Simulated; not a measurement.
# Run report: TaN, field-gradient calculation

TaN (P6₃mc, 4 atoms in the cell), computed with DFT, PBE, all-electron PAW with datasets made for the crystal, scalar-relativistic, no spin polarisation.

The structure derives from an entry of the Crystallography Open Database. It belongs to a series of runs on one base structure; here: equal xx and yy strain of -3 %, crystal datasets. Figures and captions count atoms from 1; the log counts them from 0 in places.

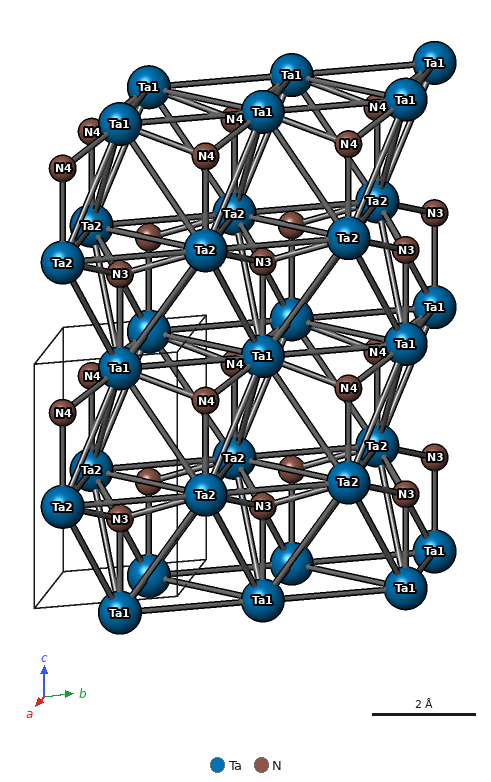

Fig. 1: The structure as given in the input (ball-and-stick view of the cell of the calculation, repeated 2 × 3 × 2, seen slightly off an axis; atoms are numbered from 1 in the order of the input).

### Key numbers

- outcome: converged
- space group (tolerance 0.01 Å): P6₃mc (186)
- electrons in bands (core shells apart): 64
- free energy: −852113.5018 eV
- Fermi energy: 30.231 eV
- pressure: 185.32 GPa
- field gradient V_zz (10²¹ V/m²): Ta 15.57, Ta 15.57, N 1.01, N 1.01
- largest force (length of the vector): 4.225 eV/Å
- hardware: 1 thread of Arm Neoverse V2, 24 GiB of memory available, shared host
- wall time: 42 s
- peak memory: 0.88 GiB

### Remarks

Warnings of the run: the field gradients leave out spin–orbit coupling. Spin–orbit coupling is left out, which matters for Ta. The cell is under a pressure of 185 GPa at this level, so it is not at its equilibrium volume.

### The input
```yaml
crystal:
  lattice:
    - [2.9585010578, 0.0, 0.0]
    - [-1.4792505289, 2.5621370732, 0.0]
    - [0.0, 0.0, 4.94]
  atoms:
    - { symbol: Ta, position: [0.3333333333, 0.6666666667, 0.0] }
    - { symbol: Ta, position: [0.6666666667, 0.3333333333, 0.5] }
    - { symbol: "N", position: [0.3333333333, 0.6666666667, 0.385] }
    - { symbol: "N", position: [0.6666666667, 0.3333333333, 0.885] }
kpoints:
  mp_grid: { grid: [9, 9, 5] }
scf:
  occupations: { method: fermi_dirac, width: 0.01 }
hamiltonian:
  xc: pbe
  pseudopotentials: { kind: all_electron, datasets: crystal }
output:
  forces: true
  stress: true
  eigenvalues: true
  efg: { contact_densities: true }
```

Command:
```bash
dft run input.yaml --threads 1 --pin off --max-ram 4096MiB --backend cpu --events-out ev --progress --plain --runs-dir out
```

### What the program printed
```
hamiltonian.pseudopotentials.datasets: crystal makes datasets for this crystal and solves the spheres of its atoms anew in each pass: cutoff 600.0 eV, the density's 2400.0 eV; recipe 9102b9360ef5.33, for an error of 0.50 meV an atom under PBE, 2.0 meV for the cell; an energy difference from a run of another recipe may be off by several times the error for the cell, under r2SCAN by more, where some 0.1 meV an atom stays at smaller errors; N in spheres of 0.751 Å, 5 of its electrons in bands; Ta in spheres of 1.042 Å, 27 of its electrons in bands
band count auto-derived: 43 (N_el = 64.0; filled up to band 32; 39 by the electrons, moments and atoms)
Ta: output.efg is read without spin–orbit coupling, which moves field gradients at and beside such atoms by some per cent and up to a factor of two; PAW files take it under magnetization.noncollinear and magnetization.spin_orbit
Engine: dft, aarch64-unknown-linux-gnu
Pseudopotentials: kind: all_electron
Pseudopotential: Ta, paw, valence charge 27, recommended cutoff 600 eV (normal), crystal/all_electron/pbe/scalar/gaussian/Ta, Koelling and Harmon's equation, gaussian nucleus
Pseudopotential: N, paw, valence charge 5, recommended cutoff 600 eV (normal), crystal/all_electron/pbe/scalar/gaussian/N, Koelling and Harmon's equation, gaussian nucleus
Functional definition: PBE
  parameter kappa = 0.804
  parameter beta = 0.06672455060314922
  exchange = pbe_x(kappa = kappa, mu = beta*pi^2/3)
  correlation = pbe_c(beta = beta)
Crystal: 4 atoms, lattice volume = 37.446 Å³
Basis set: ecut = 600 eV, 1273 PW (Γ), exchange–correlation on 48×48×80 points (8 copies of the dense FFT grid, shifted against one another)
Bands: 43, of which v1, the nominal top of the filled ones, is band 32 counted from 1 (31 counted from 0)
Symmetry: 12 space group operations
Space group: P63mc (ITA 186), of the structure as read, at distance tolerance 3.3e-5 Å
k-points: 36 of 405 (time reversal used)
Non-local potential: Ta, projectors of the file, l = 0: 2, l = 1: 2, l = 2: 1, l = 3: 2
Non-local potential: N, projectors of the file, l = 0: 1, l = 1: 1
PAW form: soft (Blöchl's): semilocal exchange-correlation on the pseudo side does not see the compensation charge
PAW one-centre angular grid: Ta, 590 points (default); XC on its mesh's 1731 points in the sphere
PAW one-centre angular grid: N, 110 points (default); XC on its mesh's 1861 points in the sphere
Initial density: superposition of atomic densities (neutral atoms: chi_scale 0, normalization atom)
Initial wavefunctions: pseudopotential atomic-orbital guess
Functional: x = pbe(κ = 0.804, μ = 0.2195149727645171), c = pbe(β = 0.06672455060314922)
iter 1 solved again at ethr=3.75e-2 eV; its pass at ethr=1.00e-1 eV (dr2=2.40e1 eV) is discarded
SCF iter   1: F=—  HF=-852120.290342 eV  |F-HF|=—  |Δ(HF+E_count)|=         —  Δρ=2.62e-1  dr2=2.43e1  ethr=3.75e-2  ⟨swp⟩=2.0  Hψ=7520  notcnv=0
preconditioner: auto → Resta (q_TF=auto, 2.983 Å⁻¹)  ε∞=4.5  [insulator: Δε(μ)=0.031 eV  Ē_g=25.105 eV  σ=0.010 eV  W_gap=0.63  n_scr=22 (ndim 8)  ℏωp=47.0 eV  f_vac=0.000  D(μ)=3.15/eV (n_scr^D=36)  ε∞_Penn≈4.5]
iter 2 solved again at ethr=1.30e-3 eV; its pass at ethr=3.75e-2 eV (dr2=8.35e-1 eV) is discarded
SCF iter   2: F=—  HF=-852113.718586 eV  |F-HF|=—  |Δ(HF+E_count)|=    6.57e0  Δρ=5.47e-2  dr2=8.29e-1  ethr=1.30e-3  ⟨swp⟩=2.4  Hψ=6753  notcnv=0  defer=2
SCF iter   3: F=—  HF=-852113.509269 eV  |F-HF|=—  |Δ(HF+E_count)|=   2.09e-1  Δρ=2.86e-2  dr2=1.10e-1  ethr=1.29e-3  ⟨swp⟩=3.2  Hψ=3456  notcnv=0  defer=2
SCF iter   4: F=—  HF=-852113.512928 eV  |F-HF|=—  |Δ(HF+E_count)|=   3.66e-3  Δρ=9.83e-3  dr2=1.61e-2  ethr=1.71e-4  ⟨swp⟩=3.1  Hψ=3380  notcnv=0  defer=2
SCF iter   5: F=—  HF=-852113.499851 eV  |F-HF|=—  |Δ(HF+E_count)|=   1.31e-2  Δρ=2.36e-3  dr2=1.39e-3  ethr=2.52e-5  ⟨swp⟩=3.1  Hψ=4494  notcnv=0  defer=3
SCF iter   6: F=—  HF=-852113.501871 eV  |F-HF|=—  |Δ(HF+E_count)|=   2.02e-3  Δρ=5.89e-4  dr2=6.32e-5  ethr=2.17e-6  ⟨swp⟩=3.0  Hψ=3212  notcnv=0  defer=3
SCF iter   7: F=—  HF=-852113.501812 eV  |F-HF|=—  |Δ(HF+E_count)|=   5.96e-5  Δρ=2.33e-4  dr2=1.11e-5  ethr=9.88e-8  ⟨swp⟩=3.0  Hψ=3409  notcnv=0
SCF iter   8: F=—  HF=-852113.501815 eV  |F-HF|=—  |Δ(HF+E_count)|=   3.28e-6  Δρ=5.80e-5  dr2=9.77e-7  ethr=1.74e-8  ⟨swp⟩=2.1  Hψ=2716  notcnv=0
SCF iter   9: F=-852113.501815 eV  HF=-852113.501815 eV  |F-HF|=1.72e-8  |Δ(HF+E_count)|=   9.79e-8  Δρ=1.17e-5  dr2=4.63e-8  ethr=1.53e-9  ⟨swp⟩=3.0  Hψ=2869  notcnv=0
SCF 1 converged in 9 iterations: F = -852113.501815 eV  dr2 = 4.63e-8
  Residual-converged pass: ⟨swp⟩=3.9  Hψ=3872  notcnv=0  max |occ|·‖R‖ = 6.6e-6 eV (tolerance 6.7e-6 eV)  dr2=4.62e-8  dr2_onsite=2.15e-8  max |Δocc| = 9.2e-10
  greatest PAW one-centre occupation: 0.994 electrons in one spin orbital (limit 2), on the Ta atom at site 1 (counted from 0), in its partial waves of l = 3
```

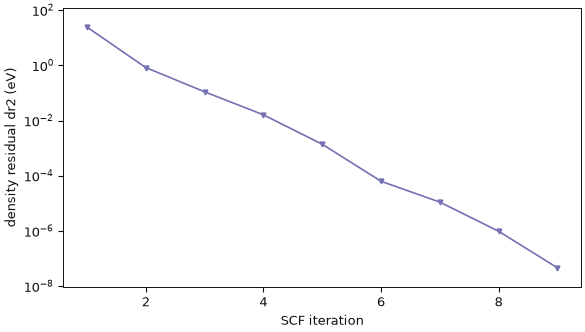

Fig. 2: Convergence of the self-consistent field: density residual dr2 against the SCF iteration. The residual falls at every step.

```
SCF converged after 9 iterations
Free energy (F): -852113.501815 eV
Harris-Foulkes:  -852113.501815 eV  (|F-HF|=1.72e-8)
Internal energy: -852113.500665 eV  (E = F + TS)
E sigma→0 (E₀):  -852113.501240 eV
Entropy (-TS):   -0.001149 eV (-0.287 meV/atom)
Past the cutoff: the bands carry plane waves up to 1.75 times it, of which those up to 1.5 times it add -0.000269 eV an atom, each by itself; the spheres take 0.000239 eV an atom off the energy for waves past 1.75 times it
By the cutoff:   a pressure is off by up to 0.009 GPa (1.2 times the spheres' own share and the shells' term, over an atom's volume, and 0.004 GPa: a bound that held against runs at twice the plane waves)
Past the cutoffs: a stress includes 0.0022 GPa for waves and charges beyond them, in addition to the slope of what the spheres take
In the spheres:  the bands' charges fall short by 2.6e-7 e at most (sound up to 1e-3)
Fermi energy:    30.230876 eV
--- Per-component energies (eV) ---
  E_band       = 507.398218
  E_kinetic    = 1503.392264
  E_local      = -11707.403711  (includes V_loc(G=0)·N_el)
  E_nonlocal   = -1213.215840
  E_hartree    = 5463.304666
  E_xc         = -565.818682
  E_vxc        = -735.014739  (∫ρ·V_xc dr)
  E_paw        = -865734.802635  (= ΣΔE_a)
  E_vpaw       = -30945.317403  (= ΣTr[D̂ρ^β])
  E_ewald      = -12537.323002
  E_smearing   = -0.001149  (= −TS)
  E_closure    = 32678.366274  (closes the sum)
  Σ components = -852113.501815   (vs F -852113.501815, Δ=0.00e0)
  The terms above E_closure are by the made datasets' own strengths, without shells solved beside the bands.
--- Forces (eV/Å), atoms counted from 1 ---
  atom   1  Ta     0.00000000    -0.00000000     4.22514360
  atom   2  Ta    -0.00000000     0.00000000     4.22514360
  atom   3  N      0.00000000    -0.00000000    -4.22504725
  atom   4  N      0.00000000     0.00000000    -4.22504725
  max |Σ_I F_I| component: 1.93e-4 eV/Å
--- Stress (GPa, compression-positive) ---
      202.496327       0.000000       0.000000
        0.000000     202.496327      -0.000000
        0.000000       0.000000     150.969455
  P = ⅓ Tr σ = 185.3207 GPa (1853.207 kbar)
--- PAW observables at the nuclei: V_zz in 10²¹ V/m², potentials from the cell's mean, atoms counted from 1 ---
  atom   1  Ta V_zz =   +15.566950   η = 0.0000   by run symmetry: allowed
            electrostatic potential = -14506.369758 V   contact ρ = 8150695.121258 e/Å³
  atom   2  Ta V_zz =   +15.566950   η = 0.0000   by run symmetry: allowed
            electrostatic potential = -14506.369758 V   contact ρ = 8150695.121258 e/Å³
  atom   3  N  V_zz =    +1.012159   η = 0.0000   by run symmetry: allowed
            electrostatic potential = -534.270535 V   contact ρ = 1415.783095 e/Å³
  atom   4  N  V_zz =    +1.012159   η = 0.0000   by run symmetry: allowed
            electrostatic potential = -534.270535 V   contact ρ = 1415.783095 e/Å³
--- Band table (eV; the first three rows and the last of 36) ---
  k-point 0: bands = ["-38.1867", "-38.0770", "-6.0906", "-4.8290", "-4.8290", "-4.6284", "-4.6284", "-4.5354", "9.4067", "9.9798", "10.3398", "10.3761", "10.3761", "10.3773", "10.3773", "10.4161", "10.4230", "10.4230", "10.4572", "10.4572", "10.4659", "10.4682", "11.4894", "12.5945", "20.9509", "20.9509", "21.0875", "21.9107", "21.9107", "22.3584", "29.4968", "29.4968", "29.9867", "32.7018", "33.0659", "33.0659", "34.8544", "36.0802", "37.2277"]
  k-point 1: bands = ["-38.1763", "-38.0876", "-5.9586", "-4.8101", "-4.8101", "-4.7041", "-4.6478", "-4.6478", "9.5205", "9.9577", "10.3465", "10.3717", "10.3717", "10.3723", "10.3723", "10.4083", "10.4321", "10.4321", "10.4583", "10.4583", "10.4661", "10.4680", "11.6326", "12.5606", "20.8855", "21.0135", "21.0135", "21.7857", "21.7857", "21.8491", "29.8639", "29.8639", "30.5174", "32.9341", "32.9341", "33.0275", "35.2923", "36.2135", "37.0853"]
  k-point 2: bands = ["-38.1491", "-38.1152", "-5.5990", "-5.1221", "-4.7604", "-4.7604", "-4.6984", "-4.6984", "9.7319", "9.8828", "10.3647", "10.3654", "10.3654", "10.3662", "10.3662", "10.3885", "10.4473", "10.4473", "10.4568", "10.4568", "10.4667", "10.4674", "12.0089", "12.3849", "20.6697", "21.0039", "21.2041", "21.2041", "21.4965", "21.4965", "30.8592", "30.8592", "31.6523", "32.1207", "32.1207", "32.7105", "36.4552", "37.0534", "37.6044"]
  k-point 35: bands = ["-38.0299", "-38.0299", "-6.1114", "-6.1114", "-5.5965", "-5.4740", "-4.8959", "-4.8959", "10.2550", "10.2550", "10.3486", "10.3486", "10.3927", "10.3927", "10.4018", "10.4077", "10.4109", "10.4109", "10.4265", "10.4279", "10.4303", "10.4303", "13.6411", "13.6411", "21.3090", "21.3090", "21.7599", "22.7460", "23.9921", "23.9921", "27.7797", "28.2845", "31.4773", "31.4773", "33.3361", "33.7547", "35.3446", "35.3446", "38.8109"]
```

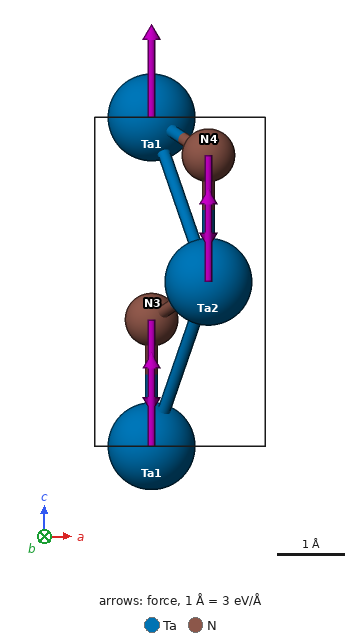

Fig. 3: Forces on the atoms as pink arrows (ball-and-stick view of the cell of the calculation, along the b axis; atoms are numbered from 1 in the order of the input). The largest act on Ta1, Ta2 (4.23 eV/Å); N3, N4 (4.23 eV/Å). The geometry is not a stationary point of this energy.
